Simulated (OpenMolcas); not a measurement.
# A workflow on CH3F (fluoromethane)

Aim: a single-point energy (HF/def2-TZVPP), then a single-point energy (CASSCF(14,11)/def2-TZVPP), then the energy (CASPT2(14,11)/def2-TZVPP), then a single-point energy of CH3F (fluoromethane). 

The calculation is run with OpenMolcas 26.06.

**Measured values to compare with.**

NIST CCCBDB quotes, for the gas: dipole moment 1.85 D.

The results are compared with them further down.

## 1. Starting point

CH3F has 5 atoms, charge 0, and is taken as a singlet. As SMILES, `CF`. Geometry: relaxed at PBE0-D4/def2-TZVP.

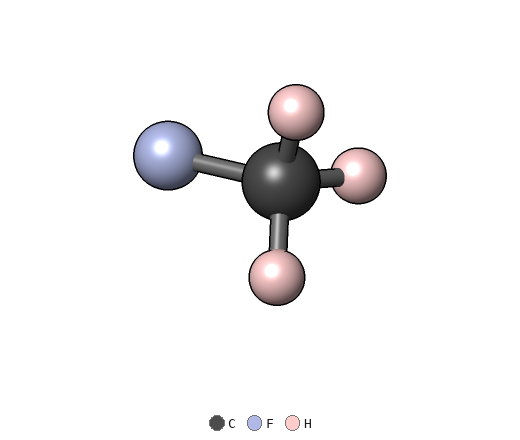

Viewed from a chosen angle; carbon dark grey, fluorine light blue, hydrogen pink.

## 2. The energy at HF/def2-TZVPP (run 1)

step1.input reads:

```
&GATEWAY
BasLib=$CurrDir
Coord
5
angstrom
C       -0.050700       0.032900       0.007800
F        1.094100      -0.710500      -0.168600
H       -0.918700      -0.626900      -0.058000
H       -0.104800       0.796000      -0.772000
H       -0.019800       0.508500       0.990700
Basis=def2-TZVPP
Group=NoSym
&SEWARD
&SCF
PrOrbitals=0
```

The basis set def2-TZVPP is read from a file made from the Basis Set Exchange's data (not shown).

Command:

```
export MOLCAS_MEM=1860
pymolcas step1.input > step1.log
```

Log:

```text
--- Start Module: gateway ---
[...]
--- Stop Module: gateway /rc=_RC_ALL_IS_WELL_ ---
--- Start Module: seward ---
[...]
      Basis functions          104
--- Stop Module: seward /rc=_RC_ALL_IS_WELL_ ---
[...]
--- Start Module: scf ---
[...]
       Convergence after  10 Iterations
[...]
::    Total SCF energy                               -139.1022179626
[...]
      Total spin, S                                     0.0000000000
[...]
      Total electronic charge=   18.000000
      Total            charge=   -0.000000
[...]
      Dipole Moment (debye):
      Origin of the operator (angstrom)=    0.5622   -0.3651   -0.0866
                   X= -1.6798E+00               Y=  1.0907E+00               Z=  2.5883E-01           Total=  2.0195E+00
      Quadrupole Moment (debye*angstrom):
[...]
--- Stop Module: scf /rc=_RC_ALL_IS_WELL_ ---
[...]
```

Wall time 9.3 s (1 thread of Arm Neoverse V1, shared host); peak memory 0.59 GiB.

## 3. A single-point energy at CASSCF(14,11)/def2-TZVPP (run 2)

step2.inp reads:

```
&GATEWAY
 BasLib=$CurrDir
 Coord
 5
 angstrom
 C       -0.050700       0.032900       0.007800
 F        1.094100      -0.710500      -0.168600
 H       -0.918700      -0.626900      -0.058000
 H       -0.104800       0.796000      -0.772000
 H       -0.019800       0.508500       0.990700
 Basis=def2-TZVPP
 Group=NoSym

&SEWARD

&RASSCF
 FileOrb=$CurrDir/step1.ScfOrb
 Spin=1
 Nactel=14 0 0
 Inactive=2
 Ras2=11
 OrbListing=Few
```

The basis set def2-TZVPP is read from a file made from the Basis Set Exchange's data (not shown).

Command:

```
export MOLCAS_MEM=1860
pymolcas step2.inp > step2.log
```

Log, cut to the lines that bear on the results:

```text
--- Start Module: gateway ---
[...]
--- Stop Module: gateway /rc=_RC_ALL_IS_WELL_ ---
--- Start Module: seward ---
[...]
      Basis functions          104
--- Stop Module: seward /rc=_RC_ALL_IS_WELL_ ---
[...]
--- Start Module: rasscf ---
[...]
      Number of active orbitals                 11
[...]
      Spin quantum number                      0.0
[...]
      Active orbitals                           11
[...]
      Number of CSFs                         32670
[...]
      Number of root(s) required                 1
[...]
 ###    WARNING: Large orbital rotation.                                     ###
 ###############################################################################
      Molecular orbital  10 of symmetry 1 MO space 2  weight is    0.332079
[...]
 ###    WARNING: Large orbital rotation.                                     ###
 ###############################################################################
      Molecular orbital  11 of symmetry 1 MO space 2  weight is    0.128425
[...]
 ###    WARNING: Large orbital rotation.                                     ###
 ###############################################################################
      Molecular orbital  12 of symmetry 1 MO space 2  weight is    0.402927
[...]
      Convergence after 17 iterations
[...]
      printout of CI-coefficients larger than  0.05 for root  1
      energy=    -139.195967
      conf/sym  11111111111     Coeff  Weight
             1  22222220000  -0.97763 0.95577
            41  22222200020   0.06349 0.00403
            72  22222ud00ud   0.05147 0.00265
            93  22222020002   0.06346 0.00403
           757  2u2222du0d0  -0.05095 0.00260
           813  2u222d2u00d  -0.05098 0.00260
[...]
      Natural orbitals and occupation numbers for root  1
      sym 1:   1.999688   1.984505   1.997828   1.997827   1.973300   1.978322   1.978318   0.018081   0.028718   0.021709
               0.021704
[...]
::    RASSCF root number  1 Total energy:   -139.19596673
[...]
      Total electronic charge=   18.000000
      Total            charge=   -0.000000
[...]
      Dipole Moment (debye):
      Origin of the operator (angstrom)=    0.5622   -0.3651   -0.0866
                   X= -1.4109E+00               Y=  9.1612E-01               Z=  2.1741E-01           Total=  1.6962E+00
      Quadrupole Moment (debye*angstrom):
[...]
--- Stop Module: rasscf /rc=_RC_ALL_IS_WELL_ ---
[...]
```

Run time: 35 s. Hardware: 1 thread of Arm Neoverse V1, shared host; peak memory 0.59 GiB.

## 4. A single-point energy at CASPT2(14,11)/def2-TZVPP (run 3)

step3.inp reads:

```
* CH3F CASPT2
>>> EXPORT MOLCAS_PRINT=2

&GATEWAY
  BasLib = $CurrDir
  Coord
  5
  angstrom
  C       -0.050700       0.032900       0.007800
  F        1.094100      -0.710500      -0.168600
  H       -0.918700      -0.626900      -0.058000
  H       -0.104800       0.796000      -0.772000
  H       -0.019800       0.508500       0.990700
  Basis = def2-TZVPP
  Group = NoSym

&SEWARD

&RASSCF
  FileOrb = $CurrDir/step2.RasOrb
  Spin = 1
  Nactel = 14 0 0
  Inactive = 2
  Ras2 = 11
  OrbListing = Few

&CASPT2
  IPEA = 0.25
  Imaginary = 0.1
  Frozen = 2
```

The basis set def2-TZVPP is read from a file made from the Basis Set Exchange's data (not shown).

Command:

```
export MOLCAS_MEM=1860
pymolcas step3.inp > step3.log
```

Log:

```text
--- Start Module: gateway ---
[...]
--- Stop Module: gateway /rc=_RC_ALL_IS_WELL_ ---
[...]
      Basis functions          104
[...]
--- Start Module: rasscf ---
[...]
      Number of active orbitals                 11
[...]
      Spin quantum number                      0.0
[...]
      Active orbitals                           11
[...]
      Number of CSFs                         32670
[...]
      Number of root(s) required                 1
[...]
      Convergence after  7 iterations
[...]
      printout of CI-coefficients larger than  0.05 for root  1
      energy=    -139.195967
      conf/sym  11111111111     Coeff  Weight
             1  22222220000  -0.97763 0.95577
            41  22222200020   0.06349 0.00403
            72  22222ud00ud   0.05147 0.00265
            93  22222020002   0.06347 0.00403
           757  2u2222du0d0  -0.05095 0.00260
           813  2u222d2u00d  -0.05098 0.00260
[...]
      Natural orbitals and occupation numbers for root  1
      sym 1:   1.999688   1.984504   1.997830   1.997829   1.973301   1.978320   1.978316   0.018080   0.028717   0.021709
               0.021705
[...]
::    RASSCF root number  1 Total energy:   -139.19596673
[...]
      Total electronic charge=   18.000000
      Total            charge=   -0.000000
[...]
      Dipole Moment (debye):
      Origin of the operator (angstrom)=    0.5622   -0.3651   -0.0866
                   X= -1.4109E+00               Y=  9.1611E-01               Z=  2.1740E-01           Total=  1.6962E+00
      Quadrupole Moment (debye*angstrom):
[...]
--- Stop Module: rasscf /rc=_RC_ALL_IS_WELL_ ---
[...]
--- Start Module: caspt2 ---
[...]
 ###    WARNING: User changed nr of frozen orbitals.                         ###
 ###############################################################################
[...]
      E2 (Variational):          -0.3405716996
      Total energy:            -139.5365384318
[...]
      Reference weight:           0.93613
[...]
::    CASPT2 Root  1     Total energy:   -139.53653843
[...]
--- Stop Module: caspt2 /rc=_RC_ALL_IS_WELL_ ---
[...]
```

It took 36 s on 1 thread of Arm Neoverse V1, shared host; peak memory 0.59 GiB.

## 5. A single-point energy at CASPT2[IPEA 0](14,11)/def2-TZVPP (run 4)

step4.input reads:

```
* CH3F CASPT2
&GATEWAY
BasLib = $CurrDir
Coord
5
angstrom
C       -0.050700       0.032900       0.007800
F        1.094100      -0.710500      -0.168600
H       -0.918700      -0.626900      -0.058000
H       -0.104800       0.796000      -0.772000
H       -0.019800       0.508500       0.990700
Basis = def2-TZVPP
Group = NoSym
&SEWARD
&RASSCF
FileOrb = $CurrDir/step2.RasOrb
Spin = 1
Nactel = 14 0 0
Inactive = 2
Ras2 = 11
OrbListing = Few
&CASPT2
IPEA = 0
Imaginary = 0.1
Frozen = 2
```

The basis set def2-TZVPP is read from a file made from the Basis Set Exchange's data (not shown).

Command:

```
export MOLCAS_MEM=1860
pymolcas step4.input > step4.log
```

Log:

```text
--- Start Module: gateway ---
[...]
--- Stop Module: gateway /rc=_RC_ALL_IS_WELL_ ---
[...]
      Basis functions          104
[...]
--- Start Module: rasscf ---
[...]
      Number of active orbitals                 11
[...]
      Spin quantum number                      0.0
[...]
      Active orbitals                           11
[...]
      Number of CSFs                         32670
[...]
      Number of root(s) required                 1
[...]
      Convergence after  7 iterations
[...]
      printout of CI-coefficients larger than  0.05 for root  1
      energy=    -139.195967
      conf/sym  11111111111     Coeff  Weight
             1  22222220000  -0.97763 0.95577
            41  22222200020   0.06349 0.00403
            72  22222ud00ud   0.05147 0.00265
            93  22222020002   0.06347 0.00403
           757  2u2222du0d0  -0.05095 0.00260
           813  2u222d2u00d  -0.05098 0.00260
[...]
      Natural orbitals and occupation numbers for root  1
      sym 1:   1.999688   1.984504   1.997830   1.997829   1.973301   1.978320   1.978316   0.018080   0.028717   0.021709
               0.021705
[...]
::    RASSCF root number  1 Total energy:   -139.19596673
[...]
      Total electronic charge=   18.000000
      Total            charge=   -0.000000
[...]
      Dipole Moment (debye):
      Origin of the operator (angstrom)=    0.5622   -0.3651   -0.0866
                   X= -1.4109E+00               Y=  9.1611E-01               Z=  2.1740E-01           Total=  1.6962E+00
      Quadrupole Moment (debye*angstrom):
[...]
--- Stop Module: rasscf /rc=_RC_ALL_IS_WELL_ ---
[...]
--- Start Module: caspt2 ---
[...]
 ###    WARNING: User changed nr of frozen orbitals.                         ###
 ###############################################################################
[...]
      E2 (Variational):          -0.3415337449
      Total energy:            -139.5375004771
[...]
      Reference weight:           0.93556
[...]
::    CASPT2 Root  1     Total energy:   -139.53750048
[...]
--- Stop Module: caspt2 /rc=_RC_ALL_IS_WELL_ ---
[...]
```

Wall time 36 s (1 thread of Arm Neoverse V1, shared host); peak memory 0.59 GiB.

## 6. Results

| quantity | value |
| --- | --- |
| run 1, HF/def2-TZVPP: total energy | -139.10222 Eh |
| run 1, HF/def2-TZVPP: dipole moment | 2.02 D |
| run 1, HF/def2-TZVPP: HOMO energy | -14.38 eV |
| run 1, HF/def2-TZVPP: LUMO energy | 4.19 eV |
| run 1, HF/def2-TZVPP: HOMO–LUMO gap | 18.57 eV |
| run 2, CASSCF(14,11)/def2-TZVPP: total energy | -139.19597 Eh |
| run 2, CASSCF(14,11)/def2-TZVPP: dipole moment (CASSCF density) | 1.70 D |
| run 3, CASPT2(14,11)/def2-TZVPP: total energy | -139.53654 Eh |
| run 3, CASPT2(14,11)/def2-TZVPP: dipole moment (CASSCF density) | 1.70 D |
| run 4, CASPT2[IPEA 0](14,11)/def2-TZVPP: total energy | -139.53750 Eh |
| run 4, CASPT2[IPEA 0](14,11)/def2-TZVPP: dipole moment (CASSCF density) | 1.70 D |

What this shows: Mulliken charges (run 1, HF/def2-TZVPP) run from -0.31 on F2 to +0.11 on C1. At HF/def2-TZVPP: The measured dipole moment is 1.85 D (NIST CCCBDB); the computed value is 0.17 D (9 %) too high.
